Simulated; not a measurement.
# BiSe: crystal structure

BiSe (space group Immm, No. 71), with a = 3.762 Å, b = 4.778 Å and c = 6.028 Å. The picture shows the structure after relaxing cell and atoms with PBEsol.

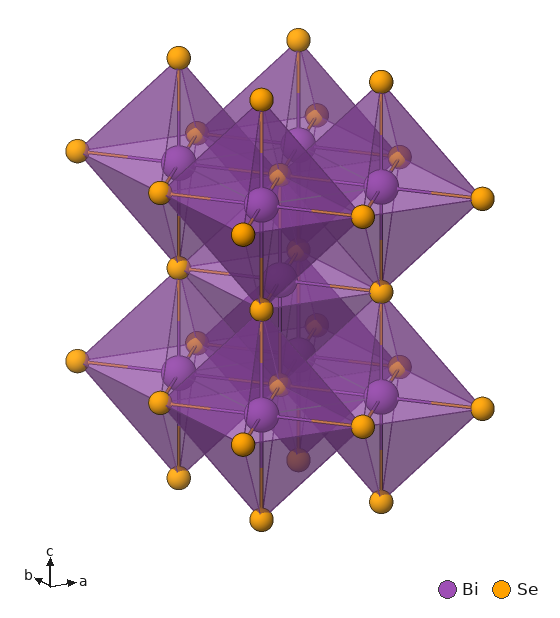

The Bi atoms sit inside the shaded polyhedra. The frame is the conventional cell. Atoms beyond the cell are drawn where they complete the neighbours of those inside.

Around each Bi lie six Se, at the corners of a distorted octahedron, 3.01–3.04 Å away. The BiSe₆ octahedra share edges and corners with one another. Each Se is bound to six Bi. Taken together, the bonds run through the whole crystal in three dimensions.

With 2 formula units in a cell of 108.4 Å³ the density is 8.82 g/cm³.

The run (cell relaxation, PBEsol, BiSe, 2 atoms, k-mesh 14×14×14, cutoff 420 eV) took 26 s on 4 threads of Arm Neoverse V2, shared host.
